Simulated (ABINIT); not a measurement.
Hubbard response calculation, with input and output: YbI2 (part 1 of 4)

System: YbI2 (3 atoms in the cell).
Method: Kohn-Sham DFT of a periodic cell, PBEsol, DFT+U, JTH PAW PBE v2.0, spin-polarised (ABINIT 10.8.3).

The structure derives from a Materials Project entry.

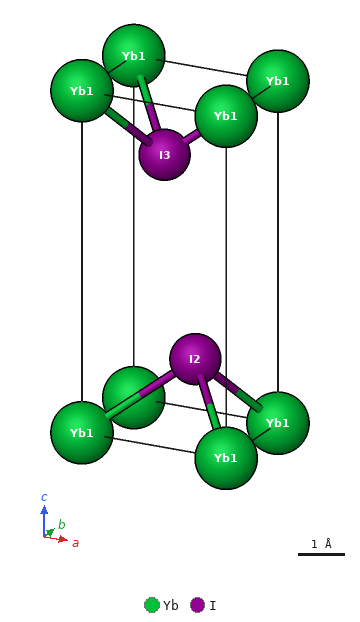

Fig. 1: The structure (ball-and-stick view of the cell of the calculation, seen at an oblique angle; atoms are numbered from 1 in the order of the input). Near neighbours in the crystal (not all of them lie inside the picture): Yb has 6 I at 3.15 Å; I has 3 Yb at 3.15 Å.

## Input file
```
# Datasets
ndtset 3

# Pseudopotentials
pp_dirpath "./"
pseudos "Yb.GGA_PBE-JTH.xml, I.GGA_PBE-JTH.xml"

# Structure
structure "poscar:POSCAR"
natom 3

# Plane-wave basis
ecut 544.227725 eV
pawecutdg 40.0

# k points
kptopt 2
ngkpt 4 4 2
nshiftk 1
shiftk 0.0 0.0 0.0

# Exchange and correlation
ixc -116133

# Bands and occupations
nband 27
occopt 3
tsmear 0.00183747

# Spin
nsppol 2
spinat
     0.0000000000     0.0000000000     1.0000000000
     0.0000000000     0.0000000000     0.0000000000
     0.0000000000     0.0000000000     0.0000000000
nsym 1

# DFT+U
usepawu 1
lpawu 3 -1
upawu 0.0 0.0 eV
jpawu 0.0 0.0 eV
dmatpuopt 3

# SCF cycle
nstep 120
tolvrs 1.0e-9

# Output
prteig 0
prtebands 0
prtden 0
prtwf 0

# Linear response
irdwfk 1
macro_uj 1
pawujat 1
pawujv1 -0.1 eV
pawujv2 0.05 eV
pawujv3 0.1 eV
```

## File POSCAR
```
YbI2
1.0
    4.4956981404      0.0000000000      0.0000000000
   -2.2478490702      3.8933887973      0.0000000000
    0.0000000000      0.0000000000      7.6970320000
Yb I
1 2
Direct
    0.0000000000      0.0000000000      0.0000000000  Yb
    0.6666666667      0.3333333333      0.2308810000  I
    0.3333333333      0.6666666667      0.7691190000  I
```

## File gs.abi
```
# Pseudopotentials
pp_dirpath "./"
pseudos "Yb.GGA_PBE-JTH.xml, I.GGA_PBE-JTH.xml"

# Structure
structure "poscar:POSCAR"
natom 3

# Plane-wave basis
ecut 544.227725 eV
pawecutdg 40.0

# k points
kptopt 2
ngkpt 4 4 2
nshiftk 1
shiftk 0.0 0.0 0.0

# Exchange and correlation
ixc -116133

# Bands and occupations
nband 27
occopt 3
tsmear 0.00183747

# Spin
nsppol 2
spinat
     0.0000000000     0.0000000000     1.0000000000
     0.0000000000     0.0000000000     0.0000000000
     0.0000000000     0.0000000000     0.0000000000
nsym 1

# DFT+U
usepawu 1
lpawu 3 -1
upawu 0.0 0.0 eV
jpawu 0.0 0.0 eV
dmatpuopt 3

# SCF cycle
nstep 120
tolvrs 1.0e-9

# Output
prteig 0
prtebands 0
prtden 0
```

Launch command:
```bash
abinit gs.abi > log 2>&1
ln -s gso_WFK runi_DS1_WFK
ln -s gso_WFK runi_DS2_WFK
ln -s gso_WFK runi_DS3_WFK
abinit run.abi > log 2>&1
lruj runo_DS1_LRUJ.nc runo_DS2_LRUJ.nc runo_DS3_LRUJ.nc > lruj.log 2>&1
```

## What the program printed
```
.Version 10.8.3 of ABINIT
 DATASET    1 : space group P1 (#  1); Bravais aP (primitive triclinic)
================================================================================
 Values of the parameters that define the memory need for DATASET  1.
     intxc =       0    ionmov =       0      iscf =      17    lmnmax =      32
     lnmax =       8     mgfft =      60  mpssoang =       4    mqgrid =    4142
     natom =       3  nloc_mem =       2    nspden =       2   nspinor =       1
    nsppol =       2      nsym =       1    n1xccc =       1    ntypat =       2
    occopt =       3   xclevel =       2
       mpw =        3890          nfft =       77760          nkpt =          20
 PAW method is used; the additional fine FFT grid is defined by:
   mgfftf=        90    nfftf =    225000
================================================================================
================================================================================

 DATASET    2 : space group P1 (#  1); Bravais aP (primitive triclinic)
================================================================================
 Values of the parameters that define the memory need for DATASET  2.
     intxc =       0    ionmov =       0      iscf =      17    lmnmax =      32
     lnmax =       8     mgfft =      60  mpssoang =       4    mqgrid =    4142
     natom =       3  nloc_mem =       2    nspden =       2   nspinor =       1
    nsppol =       2      nsym =       1    n1xccc =       1    ntypat =       2
    occopt =       3   xclevel =       2
       mpw =        3890          nfft =       77760          nkpt =          20
 PAW method is used; the additional fine FFT grid is defined by:
   mgfftf=        90    nfftf =    225000
================================================================================
================================================================================

 DATASET    3 : space group P1 (#  1); Bravais aP (primitive triclinic)
================================================================================
 Values of the parameters that define the memory need for DATASET  3.
     intxc =       0    ionmov =       0      iscf =      17    lmnmax =      32
     lnmax =       8     mgfft =      60  mpssoang =       4    mqgrid =    4142
     natom =       3  nloc_mem =       2    nspden =       2   nspinor =       1
    nsppol =       2      nsym =       1    n1xccc =       1    ntypat =       2
    occopt =       3   xclevel =       2
       mpw =        3890          nfft =       77760          nkpt =          20
 PAW method is used; the additional fine FFT grid is defined by:
   mgfftf=        90    nfftf =    225000
================================================================================
================================================================================

--------------------------------------------------------------------------------
------------- Echo of variables that govern the present computation ------------
--------------------------------------------------------------------------------
 -outvars: echo values of preprocessed input variables --------
            acell      1.0000000000E+00  1.0000000000E+00  1.0000000000E+00 Bohr
              amu      1.73040000E+02  1.26904470E+02
         atvshift1      -0.00367   -0.00367   -0.00367   -0.00367   -0.00367
                        -0.00367   -0.00367   -0.00367   -0.00367   -0.00367
                        -0.00367   -0.00367   -0.00367   -0.00367    0.00000
                         0.00000    0.00000    0.00000    0.00000    0.00000
                         0.00000    0.00000    0.00000    0.00000    0.00000
                         0.00000    0.00000    0.00000    0.00000    0.00000
                         0.00000    0.00000    0.00000    0.00000    0.00000
                         0.00000    0.00000    0.00000    0.00000    0.00000
                         0.00000    0.00000
         atvshift2       0.00184    0.00184    0.00184    0.00184    0.00184
                         0.00184    0.00184    0.00184    0.00184    0.00184
                         0.00184    0.00184    0.00184    0.00184    0.00000
                         0.00000    0.00000    0.00000    0.00000    0.00000
                         0.00000    0.00000    0.00000    0.00000    0.00000
                         0.00000    0.00000    0.00000    0.00000    0.00000
                         0.00000    0.00000    0.00000    0.00000    0.00000
                         0.00000    0.00000    0.00000    0.00000    0.00000
                         0.00000    0.00000
         atvshift3       0.00367    0.00367    0.00367    0.00367    0.00367
                         0.00367    0.00367    0.00367    0.00367    0.00367
                         0.00367    0.00367    0.00367    0.00367    0.00000
                         0.00000    0.00000    0.00000    0.00000    0.00000
                         0.00000    0.00000    0.00000    0.00000    0.00000
                         0.00000    0.00000    0.00000    0.00000    0.00000
                         0.00000    0.00000    0.00000    0.00000    0.00000
                         0.00000    0.00000    0.00000    0.00000    0.00000
                         0.00000    0.00000
           diemix      4.50000000E-01
        dmatpuopt           3
             ecut      2.00000000E+01 Hartree
           irdwfk           1
              ixc     -116133
           jdtset        1    2    3
           kptopt           2
         kptrlatt        4    0    0      0    4    0      0    0    2
          kptrlen      2.90905649E+01
            lpawu           3      -1
         macro_uj        1
            natom           3
            nband          27
        natvshift        7
           ndtset           3
            ngfft          36      36      60
          ngfftdg          50      50      90
             nkpt          20
           nspden           2
           nsppol           2
            nstep         120
             nsym           1
           ntypat           2
           occopt           3
        pawecutdg      4.00000000E+01 Hartree
           pawujv1    -3.6749322176E-03 Hartree
           pawujv2     1.8374661088E-03 Hartree
           pawujv3     3.6749322176E-03 Hartree
         pawxcdev           0
           prtden           0
        prtebands           0
           prteig           0
            prtwf           0
            rprim      8.4956382301E+00  0.0000000000E+00  0.0000000000E+00
                      -4.2478191151E+00  7.3574385286E+00  0.0000000000E+00
                       0.0000000000E+00  0.0000000000E+00  1.4545282462E+01
          spgroup           1
           spinat      0.0000000000E+00  0.0000000000E+00  1.0000000000E+00
                       0.0000000000E+00  0.0000000000E+00  0.0000000000E+00
                       0.0000000000E+00  0.0000000000E+00  0.0000000000E+00
           tolvrs      1.00000000E-09
           tsmear      1.83747000E-03 Hartree
            typat      1  2  2
          usepawu           1
           useylm           1
           xangst      0.0000000000E+00  0.0000000000E+00  0.0000000000E+00
                       2.2478490704E+00  1.2977962656E+00  1.7770984452E+00
                      -2.2478492309E-10  2.5955925317E+00  5.9199335548E+00
            xcart      0.0000000000E+00  0.0000000000E+00  0.0000000000E+00
                       4.2478191155E+00  2.4524795093E+00  3.3582293602E+00
                      -4.2478194188E-10  4.9049590193E+00  1.1187053102E+01
             xred      0.0000000000E+00  0.0000000000E+00  0.0000000000E+00
                       6.6666666670E-01  3.3333333330E-01  2.3088100000E-01
                       3.3333333330E-01  6.6666666670E-01  7.6911900000E-01
            znucl       70.00000   53.00000

================================================================================

 chkinp: Checking input parameters for consistency, jdtset=   1.

 chkinp: Checking input parameters for consistency, jdtset=   2.

 chkinp: Checking input parameters for consistency, jdtset=   3.

================================================================================
== DATASET  1 ==================================================================

--- !DatasetInfo
iteration_state: {dtset: 1, }
dimensions: {natom: 3, nkpt: 20, mband: 27, nsppol: 2, nspinor: 1, nspden: 2, mpw: 3890, }
cutoff_energies: {ecut:  20.0, pawecutdg:  40.0, }
electrons: {nelect:   3.80000000E+01, charge:   0.00000000E+00, occopt:   3.00000000E+00, tsmear:   1.83747000E-03, }
meta: {optdriver: 0, ionmov: 0, optcell: 0, iscf: 17, paral_kgb: 0, }
...

 Real(R)+Recip(G) space primitive vectors, cartesian coordinates (Bohr,Bohr^-1):
 R(1)=  8.4956382  0.0000000  0.0000000  G(1)=  0.1177075  0.0679584  0.0000000
 R(2)= -4.2478191  7.3574385  0.0000000  G(2)=  0.0000000  0.1359169  0.0000000
 R(3)=  0.0000000  0.0000000 14.5452825  G(3)=  0.0000000  0.0000000  0.0687508
 Unit cell volume ucvol=  9.0916940E+02 bohr^3
 Angles (23,13,12)=  9.00000000E+01  9.00000000E+01  1.20000000E+02 degrees

 Coarse grid specifications (used for wave-functions):

 getcut: wavevector=  0.0000  0.0000  0.0000  ngfft=  36  36  60
         ecut(hartree)=     20.000   => boxcut(ratio)=   2.04903

 Fine grid specifications (used for densities):

 getcut: wavevector=  0.0000  0.0000  0.0000  ngfft=  50  50  90
         ecut(hartree)=     40.000   => boxcut(ratio)=   2.06773

--- Pseudopotential description ------------------------------------------------
- pspini: atom type   1  psp file is ./Yb.GGA_PBE-JTH.xml
 Pseudopotential format is: paw10
 basis_size (lnmax)=  8 (lmn_size= 32), orbitals=   0   0   1   1   2   2   3   3
 Spheres core radius: rc_sph= 2.50225171
 Shapefunction is SIN type: shapef(r)=[sin(pi*r/rshp)/(pi*r/rshp)]**2
 Radius for shape functions =  2.30948513
 Compensation charge density is not taken into account in XC energy/potential

- pspini: atom type   2  psp file is ./I.GGA_PBE-JTH.xml
 Pseudopotential format is: paw10
 basis_size (lnmax)=  4 (lmn_size=  8), orbitals=   0   0   1   1
 Spheres core radius: rc_sph= 2.30022271
 Shapefunction is SIN type: shapef(r)=[sin(pi*r/rshp)/(pi*r/rshp)]**2
 Radius for shape functions =  2.10879093
 Compensation charge density is not taken into account in XC energy/potential

   9.92173128E+03                                ecore*ucvol(ha*bohr**3)
--------------------------------------------------------------------------------

-inwffil : will read wavefunctions from disk file runi_DS1_WFK

 ******************************************
 DFT+U Method used: FLL
 ******************************************

================================================================================

--- !BeginCycle
iteration_state: {dtset: 1, }
solver: {iscf: 17, nstep: 120, nline: 4, wfoptalg: 10, }
tolerances: {tolvrs: 1.00E-09, }
...

     iter   Etot(hartree)      deltaE(h)  residm     nres2   difmagsph maxmagsph
 ETOT  1  -271.44423113611    -2.714E+02 5.802E-05 3.015E-03 1.631E-07 1.631E-07
 ETOT  2  -271.44425040755    -1.927E-05 3.698E-04 8.691E-03 1.716E-07 2.223E-07
 ETOT  3  -271.44421515796     3.525E-05 8.779E-05 2.437E-04 7.380E-07 6.457E-07
 ETOT  4  -271.44421586544    -7.075E-07 7.803E-05 1.192E-04 7.298E-07 9.090E-08
 ETOT  5  -271.44421673027    -8.648E-07 2.566E-05 4.639E-04 4.571E-07 3.730E-07
 ETOT  6  -271.44421598808     7.422E-07 7.336E-05 2.761E-04 3.009E-07 7.212E-08
 ETOT  7  -271.44421579816     1.899E-07 1.672E-05 5.187E-05 1.008E-07 5.179E-08
 ETOT  8  -271.44421608265    -2.845E-07 8.129E-05 3.011E-04 9.445E-08 1.098E-07
 ETOT  9  -271.44421577956     3.031E-07 1.983E-05 5.066E-06 1.015E-07 2.112E-07
 ETOT 10  -271.44421578146    -1.897E-09 3.229E-05 6.993E-06 1.298E-07 8.147E-08
 ETOT 11  -271.44421577612     5.340E-09 2.819E-05 1.790E-06 5.553E-08 5.899E-08
 ETOT 12  -271.44421577449     1.629E-09 3.453E-05 5.738E-08 5.195E-08 1.109E-07
 ETOT 13  -271.44421577444     4.650E-11 2.936E-05 1.052E-08 6.484E-08 4.610E-08
 ETOT 14  -271.44421577445    -8.527E-12 3.593E-05 5.029E-09 1.152E-08 5.037E-08
 ETOT 15  -271.44421577443     1.990E-11 2.872E-05 3.559E-09 2.558E-08 2.479E-08
 ETOT 16  -271.44421577444    -1.347E-11 4.382E-05 3.403E-09 7.517E-09 3.172E-08
 ETOT 17  -271.44421577444     4.547E-13 2.635E-05 3.141E-09 2.673E-09 2.924E-08
 ETOT 18  -271.44421577444     5.116E-13 5.114E-05 1.464E-09 3.072E-09 2.828E-08
 ETOT 19  -271.44421577444     8.527E-13 2.309E-05 1.434E-09 1.892E-09 2.639E-08
 ETOT 20  -271.44421577444     1.876E-12 5.348E-05 1.618E-10 4.454E-09 2.194E-08

 At SCF step   20       nres2   =  1.62E-10 < tolvrs=  1.00E-09 =>converged.

 Cartesian components of stress tensor (hartree/bohr^3)
  sigma(1 1)=  4.18318295E-05  sigma(3 2)= -2.03895266E-11
  sigma(2 2)=  4.18318265E-05  sigma(3 1)=  2.12980935E-11
  sigma(3 3)=  2.76177622E-05  sigma(2 1)= -4.24250032E-12

--- !ResultsGS
iteration_state: {dtset: 1, }
comment   : Summary of ground state results
lattice_vectors:
- [  8.4956382,   0.0000000,   0.0000000, ]
- [ -4.2478191,   7.3574385,   0.0000000, ]
- [  0.0000000,   0.0000000,  14.5452825, ]
lattice_lengths: [   8.49564,    8.49564,   14.54528, ]
lattice_angles: [ 90.000,  90.000, 120.000, ] # degrees, (23, 13, 12)
lattice_volume:   9.0916940E+02
convergence: {deltae:  1.876E-12, res2:  1.618E-10, residm:  5.348E-05, diffor: null, }
etotal    :  -2.71444216E+02
entropy   :   0.00000000E+00
fermie    :  -3.72722361E-02
cartesian_stress_tensor: # hartree/bohr^3
- [  4.18318295E-05,  -4.24250032E-12,   2.12980935E-11, ]
- [ -4.24250032E-12,   4.18318265E-05,  -2.03895266E-11, ]
- [  2.12980935E-11,  -2.03895266E-11,   2.76177622E-05, ]
pressure_GPa:  -1.0913E+00
xred      :
- [  0.0000E+00,   0.0000E+00,   0.0000E+00, Yb]
- [  6.6667E-01,   3.3333E-01,   2.3088E-01,  I]
- [  3.3333E-01,   6.6667E-01,   7.6912E-01,  I]
cartesian_forces: # hartree/bohr
- [ -6.95668503E-10,   2.97512233E-11,   3.43138025E-09, ]
- [ -3.38664633E-09,  -5.30530957E-09,  -2.88639811E-03, ]
- [  4.08231483E-09,   5.27555835E-09,   2.88639468E-03, ]
force_length_stats: {min:   3.50131550E-09, max:   2.88639811E-03, mean:   1.92426543E-03, }
...

 Integrated electronic and magnetization densities in atomic spheres:
 ------------------------------------------------------------------------------------------------------------
 Radius=ratsph(iatom), smearing ratsm=  0.0000. Diff(up-dn)=approximate z local magnetic moment.
    Atom    Radius    up_density   dn_density  Total(up+dn)  Diff(up-dn)
    1 Yb   2.50225    10.918731    10.918731     21.837463     0.000000
    2  I   2.30022     2.003588     2.003588      4.007176     0.000000
    3  I   2.30022     2.003588     2.003588      4.007176     0.000000
 ------------------------------------------------------------------------------------------------------------
  Sum:                14.925908    14.925908     29.851815     0.000000
 Total magnetization (from the atomic spheres):                0.000000
 Total magnetization (exact up - dn):                         -0.000000

 ---------- DFT+U DATA ---------------------------------------------------

 ====== For Atom     1, occupations for correlated orbitals. lpawu =   3

 Atom   1. Occ. for lpawu and for spin  1 =   6.83257
 Atom   1. Occ. for lpawu and for spin  2 =   6.83257
 => On atom   1,  local Mag. for lpawu is       -0.000000

 == Occupation matrix for correlated orbitals:
```

Timing: the ABINIT run behind this (3 atoms in its input) took 27 min of wall time on one thread of Intel Xeon at 2.7 GHz. The host was shared with other jobs.
